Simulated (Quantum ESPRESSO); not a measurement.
# Bands by layer and vacuum level of the (110) face of bcc Ta (6-atom slab), part 2 of 4

How far below the vacuum do the levels of the (110) face of bcc Ta (6-atom slab) lie, and where along the normal do they sit? Spin–orbit coupling is left out of the bands unless a step names it.

Quantum ESPRESSO 7.5; DFT, PBEsol, plane waves, ultrasoft GBRV pseudopotentials, scalar-relativistic.

So far. Step 2 (The crystal that the slab is cut from): The run ends at a pressure of -4.35 GPa.

## (3) Relaxation

System of this step: Ta. The cell holds 6 atoms: 6 Ta. Cell: a = 2.860 Å, b = 4.671 Å, c = 24.676 Å, α = 90.0°, β = 90.0°, γ = 144.7°. It derives from Ta. How the cell was made: stoichiometric; both faces alike. Regions: L1, 1 atom (1 Ta); L2, 1 atom (1 Ta); L3, 1 atom (1 Ta); mid, 1 atom (1 Ta); rest, 2 atoms (2 Ta). Vacuum lies along c.

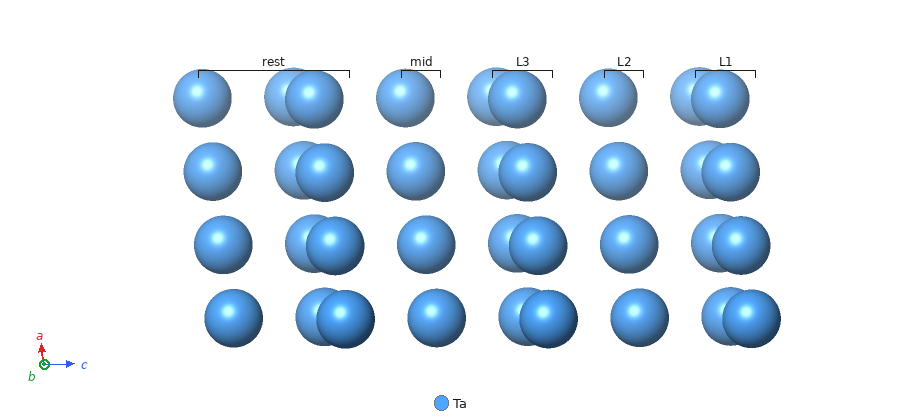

The cell of this step (tantalum blue). 3×1×1 cells are drawn. Some periodic images of atoms are drawn too.

Levels and vacuum steps follow bond lengths, so the atoms are relaxed first. 2 atoms are held to stand for the bulk.

Contents of relax.in:

```
&control
  calculation = 'relax'
  prefix = 'pes'
  outdir = './tmp'
  pseudo_dir = './pp'
  tprnfor = .true.
  nstep = 45
  forc_conv_thr = 0.00117
/
&system
  ibrav = 0
  nat = 6
  ntyp = 1
  ecutwfc = 40.0
  ecutrho = 200.0
  occupations = 'smearing'
  nbnd = 47
  smearing = 'fd'
  degauss = 0.00367
/
&electrons
  conv_thr = 3.6e-08
  mixing_beta = 0.3
  electron_maxstep = 120
  mixing_mode = 'local-TF'
/
&ions
/
ATOMIC_SPECIES
Ta 180.9479 ta_pbesol_v1.uspp.F.UPF
CELL_PARAMETERS angstrom
 2.860100857 0.000000000 0.000000000
 -3.813467810 2.696528948 0.000000000
 0.000000000 0.000000000 24.676312856
ATOMIC_POSITIONS crystal
Ta 1.000000000 1.000000000 0.736589496
Ta 1.000000000 0.500000000 0.641953698
Ta 1.000000000 1.000000000 0.547317899 0 0 0
Ta 1.000000000 0.500000000 0.452682101 0 0 0
Ta 1.000000000 1.000000000 0.358046302
Ta 1.000000000 0.500000000 0.263410504
K_POINTS automatic
18 18 1 0 0 0
```

The run is started by

```bash
$ OMP_NUM_THREADS=1 mpirun -n 4 pw.x -nk 4 -in relax.in > relax.out
```

Output:

```text
[banner, memory and clock lines left out]
Program PWSCF v.7.5 starts

          URL

     Message from routine setup:
     using ibrav=0 with symmetry is DISCOURAGED, use correct ibrav instead

     G-vector sticks info

     bravais-lattice index     =            0
     lattice parameter (alat)  =       5.4048  a.u.
     unit-cell volume          =    1284.2906 (a.u.)^3
     number of atoms/cell      =            6
     number of atomic types    =            1
     number of electrons       =        78.00
     number of Kohn-Sham states=           47
     kinetic-energy cutoff     =      40.0000  Ry
     charge density cutoff     =     200.0000  Ry
     scf convergence threshold =      3.6E-08
     mixing beta               =       0.3000
     number of iterations used =            8  local-TF  mixing
     energy convergence thresh.=      1.0E-04
     force convergence thresh. =      1.2E-03
     Exchange-correlation= SLA  PW   PSX  PSC
                           (   1   4  10   8   0   0   0)
     nstep                     =           45

     celldm(1)=   5.404807  celldm(2)=   0.000000  celldm(3)=   0.000000
     celldm(4)=   0.000000  celldm(5)=   0.000000  celldm(6)=   0.000000

     crystal axes: (cart. coord. in units of alat)
               a(1) = (   1.000000   0.000000   0.000000 )
               a(2) = (  -1.333333   0.942809   0.000000 )
               a(3) = (   0.000000   0.000000   8.627777 )

     reciprocal axes: (cart. coord. in units 2 pi/alat)
               b(1) = (  1.000000  1.414214 -0.000000 )
               b(2) = (  0.000000  1.060660  0.000000 )
               b(3) = (  0.000000 -0.000000  0.115905 )

     PseudoPot. # 1 for Ta read from file:
     ./pp/ta_pbesol_v1.uspp.F.UPF
     Pseudo is Ultrasoft + core correction, Zval = 13.0
     Generated by new atomic code, or converted to UPF format
     Using radial grid of  921 points,  7 beta functions with:
                l(1) =   0
                l(2) =   0
                l(3) =   1
                l(4) =   1
                l(5) =   2
                l(6) =   2
                l(7) =   3
     Q(r) pseudized with  6 coefficients,  rinner =    1.300   1.300   1.300
                                                       1.300   1.300   1.300
                                                       1.300

     atomic species   valence    mass     pseudopotential
     Ta               13.00   180.94790     Ta( 1.00)

      4 Sym. Ops., with inversion, found ( 2 have fractional translation)

   Cartesian axes

     site n.     atom                  positions (alat units)
         1        Ta     tau(   1) = (  -0.3333333   0.9428090   6.3551300  )
         2        Ta     tau(   2) = (   0.3333333   0.4714045   5.5386335  )
[...]
Energy error            =      1.6E-03 Ry
     Gradient error          =      1.4E-02 Ry/Bohr

     number of scf cycles    =   4
     number of bfgs steps    =   3

     energy             old  =    -850.3166543554 Ry
     energy             new  =    -850.3182958550 Ry

     CASE: energy            _new < energy            _old

     new trust radius        =       0.0660438448 bohr
     new conv_thr            =       0.0000000042 Ry

ATOMIC_POSITIONS (crystal)
[...]
XML data file
     NEW-OLD atomic charge density approx. for the potential

[...]
per-process dynamical memory:   232.3 Mb

     Self-consistent Calculation

[...]
End of self-consistent calculation

     Number of k-points >= 100: set verbosity='high' to print the bands.

     the Fermi energy is     8.5895 ev

!    total energy              =    -850.31932653 Ry
[...]
smearing contrib. (-TS)   =      -0.00485638 Ry
     internal energy E=F+TS    =    -850.31447015 Ry

     The total energy is F=E-TS. E is the sum of the following terms:
     one-electron contribution =   -4297.74847633 Ry
     hartree contribution      =    2159.00755037 Ry
     xc contribution           =    -251.91194618 Ry
     ewald contribution        =    1540.33840199 Ry

     convergence has been achieved in  11 iterations

[...]
Forces acting on atoms (cartesian axes, Ry/au):

[...]
atom    5 type  1   force =     0.00000000    0.00000000    0.00953526
     atom    6 type  1   force =     0.00000000    0.00000000    0.00404304

     Total force =     0.014647     Total SCF correction =     0.000367
     Energy error            =      1.0E-03 Ry
     Gradient error          =      9.5E-03 Ry/Bohr

     number of scf cycles    =   5
     number of bfgs steps    =   4

     energy             old  =    -850.3182958550 Ry
     energy             new  =    -850.3193265251 Ry

     CASE: energy            _new < energy            _old

     new trust radius        =       0.0167871999 bohr
     new conv_thr            =       0.0000000029 Ry

ATOMIC_POSITIONS (crystal)
[...]
Ta               1.0000000000        1.0000000000        0.5473178990    0   0   0
Ta               1.0000000000        0.5000000000        0.4526821010    0   0   0
Ta               1.0000000000        1.0000000000        0.3567569862
Ta               1.0000000000        0.5000000000        0.2673326935

     XML data file
     NEW-OLD atomic charge density approx. for the potential

[...]
per-process dynamical memory:   232.3 Mb

     Self-consistent Calculation

[...]
negative rho (up, down):  5.817E-01 0.000E+00

     total energy              =    -850.31955900 Ry
     estimated scf accuracy    <       0.00000003 Ry

     iteration #  7     ecut=    40.00 Ry     beta= 0.30
     Davidson diagonalization with overlap
     c_bands:  1 eigenvalues not converged
     ethr =  3.54E-11,  avg # of iterations =  4.9

     negative rho (up, down):  5.817E-01 0.000E+00

     total energy              =    -850.31955901 Ry
     estimated scf accuracy    <       0.00000003 Ry

     iteration #  8     ecut=    40.00 Ry     beta= 0.30
     Davidson diagonalization with overlap
     ethr =  3.54E-11,  avg # of iterations =  1.4
```

Wall time 26 min (4 MPI ranks of Arm Neoverse V2, shared host).

The run was cut off at the time limit before the relaxation met all its tests.

## (4) Self-consistent run

The self-consistent run comes first.

Contents of scf.in:

```
&control
  calculation = 'scf'
  prefix = 'pes'
  outdir = './tmp'
  pseudo_dir = './pp'
  tprnfor = .true.
/
&system
  ibrav = 0
  nat = 6
  ntyp = 1
  ecutwfc = 40.0
  ecutrho = 200.0
  occupations = 'smearing'
  nbnd = 47
  smearing = 'fd'
  degauss = 0.00367
/
&electrons
  conv_thr = 3.6e-08
  mixing_beta = 0.3
  electron_maxstep = 120
  mixing_mode = 'local-TF'
/
ATOMIC_SPECIES
Ta 180.9479 ta_pbesol_v1.uspp.F.UPF
CELL_PARAMETERS angstrom
 2.860100680 0.000000000 0.000000000
 -3.813466620 2.696528660 0.000000000
 0.000000000 0.000000000 24.676310860
ATOMIC_POSITIONS crystal
Ta 1.000000000 1.000000000 0.733027300
Ta 1.000000000 0.500000000 0.643373880
Ta 1.000000000 1.000000000 0.547317900
Ta 1.000000000 0.500000000 0.452682100
Ta 1.000000000 1.000000000 0.356626120
Ta 1.000000000 0.500000000 0.266972700
K_POINTS automatic
22 22 1 0 0 0
```

The run is started by

```bash
$ OMP_NUM_THREADS=1 mpirun -n 4 pw.x -nk 4 -in scf.in > scf.out
```

Output:

```text
[banner, memory and clock lines left out]
Program PWSCF v.7.5 starts

          URL

     Message from routine setup:
     using ibrav=0 with symmetry is DISCOURAGED, use correct ibrav instead

     G-vector sticks info

     bravais-lattice index     =            0
     lattice parameter (alat)  =       5.4048  a.u.
     unit-cell volume          =    1284.2903 (a.u.)^3
     number of atoms/cell      =            6
     number of atomic types    =            1
     number of electrons       =        78.00
     number of Kohn-Sham states=           47
     kinetic-energy cutoff     =      40.0000  Ry
     charge density cutoff     =     200.0000  Ry
     scf convergence threshold =      3.6E-08
     mixing beta               =       0.3000
     number of iterations used =            8  local-TF  mixing
     Exchange-correlation= SLA  PW   PSX  PSC
                           (   1   4  10   8   0   0   0)

     celldm(1)=   5.404807  celldm(2)=   0.000000  celldm(3)=   0.000000
     celldm(4)=   0.000000  celldm(5)=   0.000000  celldm(6)=   0.000000

     crystal axes: (cart. coord. in units of alat)
               a(1) = (   1.000000   0.000000   0.000000 )
               a(2) = (  -1.333333   0.942809   0.000000 )
               a(3) = (   0.000000   0.000000   8.627777 )

     reciprocal axes: (cart. coord. in units 2 pi/alat)
               b(1) = (  1.000000  1.414213 -0.000000 )
               b(2) = (  0.000000  1.060660  0.000000 )
               b(3) = (  0.000000 -0.000000  0.115905 )

     PseudoPot. # 1 for Ta read from file:
     ./pp/ta_pbesol_v1.uspp.F.UPF
     Pseudo is Ultrasoft + core correction, Zval = 13.0
     Generated by new atomic code, or converted to UPF format
     Using radial grid of  921 points,  7 beta functions with:
                l(1) =   0
                l(2) =   0
                l(3) =   1
                l(4) =   1
                l(5) =   2
                l(6) =   2
                l(7) =   3
     Q(r) pseudized with  6 coefficients,  rinner =    1.300   1.300   1.300
                                                       1.300   1.300   1.300
                                                       1.300

     atomic species   valence    mass     pseudopotential
     Ta               13.00   180.94790     Ta( 1.00)

      4 Sym. Ops., with inversion, found ( 2 have fractional translation)

   Cartesian axes

     site n.     atom                  positions (alat units)
         1        Ta     tau(   1) = (  -0.3333330   0.9428090   6.3243961  )
         2        Ta     tau(   2) = (   0.3333335   0.4714045   5.5508864  )
         3        Ta     tau(   3) = (  -0.3333330   0.9428090   4.7221368  )
         4        Ta     tau(   4) = (   0.3333335   0.4714045   3.9056402  )
         5        Ta     tau(   5) = (  -0.3333330   0.9428090   3.0768906  )
         6        Ta     tau(   6) = (   0.3333335   0.4714045   2.3033809  )

     number of k points=   244  Fermi-Dirac smearing, width (Ry)=  0.0037

     Number of k-points >= 100: set verbosity='high' to print them.

     Dense  grid:    61241 G-vectors     FFT dimensions: (  25,  40, 216)

     Smooth grid:    43831 G-vectors     FFT dimensions: (  24,  36, 192)

     Initial potential from superposition of free atoms

     starting charge      77.9939, renormalised to      78.0000

     negative rho (up, down):  5.575E-01 0.000E+00
     Starting wfcs are   78 randomized atomic wfcs

     per-process dynamical memory:   305.2 Mb

     Self-consistent Calculation

     iteration #  1     ecut=    40.00 Ry     beta= 0.30
     Davidson diagonalization with overlap
     ethr =  1.00E-02,  avg # of iterations =  2.0

     negative rho (up, down):  5.609E-01 0.000E+00

     total energy              =    -850.40927007 Ry
     estimated scf accuracy    <       6.69843620 Ry

     iteration #  2     ecut=    40.00 Ry     beta= 0.30
     Davidson diagonalization with overlap
     ethr =  8.59E-03,  avg # of iterations =  1.0

     negative rho (up, down):  5.672E-01 0.000E+00

     total energy              =    -850.27838450 Ry
     estimated scf accuracy    <       2.39201387 Ry

     iteration #  3     ecut=    40.00 Ry     beta= 0.30
     Davidson diagonalization with overlap
     ethr =  3.07E-03,  avg # of iterations =  1.1

     negative rho (up, down):  5.709E-01 0.000E+00

     total energy              =    -850.31751490 Ry
     estimated scf accuracy    <       0.18794770 Ry

     iteration #  4     ecut=    40.00 Ry     beta= 0.30
     Davidson diagonalization with overlap
     ethr =  2.41E-04,  avg # of iterations =  2.5

     negative rho (up, down):  5.753E-01 0.000E+00

     total energy              =    -850.31447538 Ry
     estimated scf accuracy    <       0.47420632 Ry

     iteration #  5     ecut=    40.00 Ry     beta= 0.30
     Davidson diagonalization with overlap
     ethr =  2.41E-04,  avg # of iterations =  2.1

     negative rho (up, down):  5.766E-01 0.000E+00

     total energy              =    -850.32344798 Ry
     estimated scf accuracy    <       0.04475149 Ry

     iteration #  6     ecut=    40.00 Ry     beta= 0.30
     Davidson diagonalization with overlap
     ethr =  5.74E-05,  avg # of iterations =  5.0

     negative rho (up, down):  5.777E-01 0.000E+00

     total energy              =    -850.32450478 Ry
     estimated scf accuracy    <       0.04634615 Ry

     iteration #  7     ecut=    40.00 Ry     beta= 0.30
     Davidson diagonalization with overlap
     ethr =  5.74E-05,  avg # of iterations =  1.0

     negative rho (up, down):  5.783E-01 0.000E+00

     total energy              =    -850.32315273 Ry
     estimated scf accuracy    <       0.07215591 Ry

     iteration #  8     ecut=    40.00 Ry     beta= 0.30
     Davidson diagonalization with overlap
     ethr =  5.74E-05,  avg # of iterations =  1.2

     negative rho (up, down):  5.809E-01 0.000E+00

     total energy              =    -850.31833803 Ry
     estimated scf accuracy    <       0.06715587 Ry

     iteration #  9     ecut=    40.00 Ry     beta= 0.30
     Davidson diagonalization with overlap
     ethr =  5.74E-05,  avg # of iterations =  1.9

     negative rho (up, down):  5.787E-01 0.000E+00

     total energy              =    -850.31826772 Ry
     estimated scf accuracy    <       0.00422765 Ry

     iteration # 10     ecut=    40.00 Ry     beta= 0.30
     Davidson diagonalization with overlap
     c_bands:  1 eigenvalues not converged
     c_bands:  1 eigenvalues not converged
     ethr =  5.42E-06,  avg # of iterations =  9.9

     negative rho (up, down):  5.795E-01 0.000E+00

     total energy              =    -850.31924895 Ry
     estimated scf accuracy    <       0.00693449 Ry

     iteration # 11     ecut=    40.00 Ry     beta= 0.30
     Davidson diagonalization with overlap
     ethr =  5.42E-06,  avg # of iterations =  1.1

     negative rho (up, down):  5.794E-01 0.000E+00

     total energy              =    -850.31912040 Ry
     estimated scf accuracy    <       0.00190422 Ry

     iteration # 12     ecut=    40.00 Ry     beta= 0.30
     Davidson diagonalization with overlap
     ethr =  2.44E-06,  avg # of iterations =  2.1

     negative rho (up, down):  5.798E-01 0.000E+00

     total energy              =    -850.31931326 Ry
     estimated scf accuracy    <       0.00003859 Ry

     iteration # 13     ecut=    40.00 Ry     beta= 0.30
     Davidson diagonalization with overlap
     c_bands:  1 eigenvalues not converged
     ethr =  4.95E-08,  avg # of iterations =  4.8

     negative rho (up, down):  5.796E-01 0.000E+00

     total energy              =    -850.31932241 Ry
     estimated scf accuracy    <       0.00005305 Ry

     iteration # 14     ecut=    40.00 Ry     beta= 0.30
     Davidson diagonalization with overlap
     ethr =  4.95E-08,  avg # of iterations =  1.5

     negative rho (up, down):  5.798E-01 0.000E+00

     total energy              =    -850.31932331 Ry
     estimated scf accuracy    <       0.00000888 Ry

     iteration # 15     ecut=    40.00 Ry     beta= 0.30
     Davidson diagonalization with overlap
     ethr =  1.14E-08,  avg # of iterations =  2.2

     negative rho (up, down):  5.798E-01 0.000E+00

     total energy              =    -850.31932438 Ry
     estimated scf accuracy    <       0.00000044 Ry

     iteration # 16     ecut=    40.00 Ry     beta= 0.30
     Davidson diagonalization with overlap
     ethr =  5.70E-10,  avg # of iterations =  4.0

     negative rho (up, down):  5.798E-01 0.000E+00

     End of self-consistent calculation

     Number of k-points >= 100: set verbosity='high' to print the bands.

     the Fermi energy is     8.5869 ev

!    total energy              =    -850.31932443 Ry
     estimated scf accuracy    <       0.00000003 Ry
     smearing contrib. (-TS)   =      -0.00481223 Ry
     internal energy E=F+TS    =    -850.31451220 Ry

     The total energy is F=E-TS. E is the sum of the following terms:
     one-electron contribution =   -4297.75160232 Ry
     hartree contribution      =    2159.00979759 Ry
     xc contribution           =    -251.91129223 Ry
     ewald contribution        =    1540.33858475 Ry

     convergence has been achieved in  16 iterations

     negative rho (up, down):  5.798E-01 0.000E+00

     Forces acting on atoms (cartesian axes, Ry/au):

     atom    1 type  1   force =     0.00000000    0.00000000   -0.00454008
     atom    2 type  1   force =     0.00000000    0.00000000   -0.00914880
     atom    3 type  1   force =     0.00000000    0.00000000    0.00343556
     atom    4 type  1   force =     0.00000000    0.00000000   -0.00343556
     atom    5 type  1   force =     0.00000000    0.00000000    0.00914880
     atom    6 type  1   force =     0.00000000    0.00000000    0.00454008

     Total force =     0.015239     Total SCF correction =     0.000656

     XML data file, charge density, pseudopotentials, collected wavefunctions

                                        0.00s GPU  (    3869 calls)
```

It took 8.8 min on 4 MPI ranks.

This step gave:

```yaml
free_energy: -11569.1838 eV
fermi_energy: 8.587 eV
```

## (5) Planar potential and vacuum level

pp.x writes the bare plus Hartree potential and average.x takes its planar mean, whose flat part in the vacuum is the vacuum level.

Contents of pp.in:

```
&inputpp
  prefix = 'pes'
  outdir = './tmp'
  filplot = 'v.dat'
  plot_num = 11
/
```

Contents of average.in:

```
1
v.dat
1.0
400
3
3.779
```

The run is started by

```bash
$ OMP_NUM_THREADS=1 pp.x -in pp.in > pp.out
$ OMP_NUM_THREADS=1 average.x < average.in > average.out
```

Output:

```text
[banner, memory and clock lines left out]
Program POST-PROC v.7.5 starts

          URL

     ./tmp/pes.save/

     IMPORTANT: XC functional enforced from input :
     Exchange-correlation= PBESOL
                           (   1   4  10   8   0   0   0)
     Any further DFT definition will be discarded
     Please, verify this is what you really want

     G-vector sticks info

     negative rho (up, down):  5.798E-01 0.000E+00

     Calling punch_plot, plot_num =  11
     Writing data to file  v.dat
     Message from routine chdens:
     namelist plot not found or invalid, exiting
```

Elapsed: 2 s, on 1 MPI rank.

This step gave:

```
work function, upper face : 4.800 eV
work function, lower face : 4.800 eV
```

The planar mean, electrostatic potential oscillates, so the rows of the table below give means over windows of 2.31 Å about each position, cut where the curve ends. Its maxima inside the range that stand out by 2 % of the span (Å: eV): 7.7: -2.30, 10.0: -0.943, 12.3: -1.20, 14.7: -0.943, 17.0: -2.30. Its minima: 6.4: -7.92, 8.9: -7.64, 11.1: -7.54, 13.6: -7.54, 15.8: -7.64, 18.3: -7.92.

From the Fermi level. The planar mean, electrostatic potential by z; means over each step:

```
z (Å)  planar mean, electrostatic potential (eV)
 1.16                                       4.80
 3.46                                       4.67
 5.77                                      -2.96
 8.08                                      -5.80
10.39                                      -5.08
12.70                                      -5.21
15.01                                      -5.10
17.32                                      -5.88
19.63                                      0.929
21.94                                       4.78
24.25                                       4.80
```

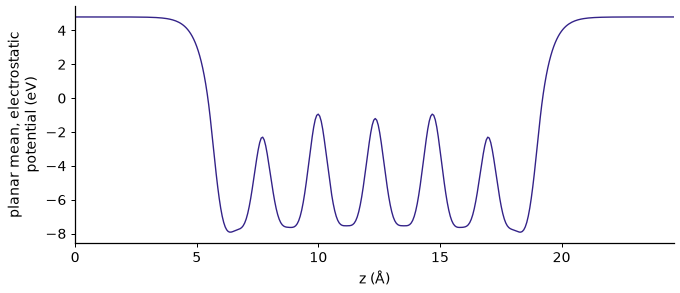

Planar mean, electrostatic potential, plotted against z.

[end of part 2 of 4]

[Logs are printed without paths, hosts, clocks, repeated set-up lines and the standing remarks that a program may print on its own settings, such as how far it seeks lower states.]

[Hosts, paths, dates, database ids (printed as entryN), source tags and the programs' standing remarks are cut or masked in the printed files.]

[Maps of the electrostatic potential energy from the unnamed code leave out the sawtooth potential of an applied field or a dipole correction, so their vacuum need not be flat; work functions include it.]
